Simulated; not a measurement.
# Cr on the Si site in SiC: how the atoms around it move

Cr on the Si site in SiC, a crystal with space group P6₃mc: charge state −1, in a supercell of 108 atoms whose total spin moment was set to 1 μB. The atoms were relaxed with r²SCAN.

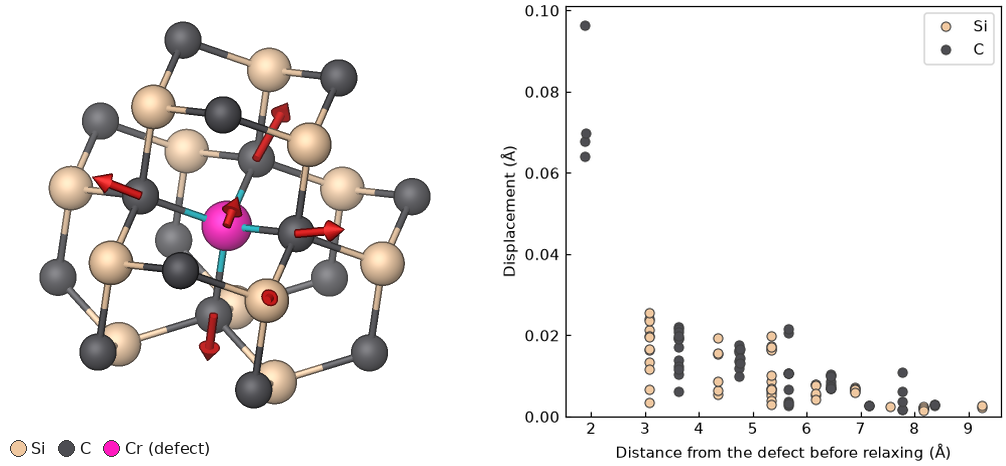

Left: the surroundings of the defect before relaxing, with arrows 16 times as long as the displacements. Right: how far each other atom moves.

The nearest neighbours of the Cr atom are four C. Their distance from it grows from 1.89 to 1.96 Å on average. The largest displacement of another atom is 0.10 Å; beyond 4.6 Å, half the shortest distance between a defect and its periodic image, no atom moves by more than 0.03 Å.

Run time: 7.5 min on 4 threads of Arm Neoverse V2, shared host (relaxation of atoms, r2SCAN, spin-polarised, CrSi53C54, 108 atoms, charge -1, k-mesh 1×1×1, cutoff 500 eV).
